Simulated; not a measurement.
# Thermal expansion of HfS₂

HfS₂ (space group P3̄m1, No. 164); a = 3.557 Å and c = 5.680 Å. Computed with LDA phonons from the program in the quasi-harmonic approximation.

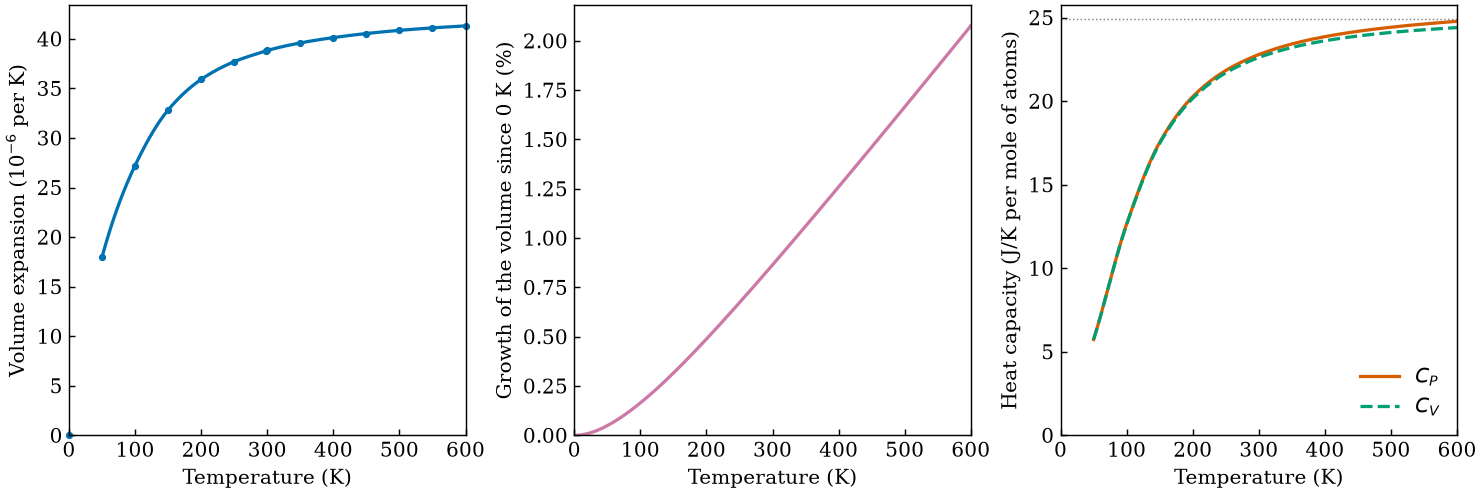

At 300 K the volume grows by 38.8 × 10⁻⁶ per kelvin. From 0 to 600 K the volume grows by 2.08 % in all. At 600 K the heat capacity at constant pressure exceeds that at constant volume by 0.4 J/K per mole of atoms. These are quasi-harmonic values: phonons at several cell sizes and shapes, no other anharmonic effects.

The run (DFPT phonons and thermal expansion, LDA, HfS2, 3 atoms, k-mesh 9×9×6, cutoff 487.2 eV, q-mesh 3×3×2) took 3.5 min on 1 × NVIDIA GB200 (shared by up to 2 runs) with 18 threads of Arm Neoverse V2, shared host.
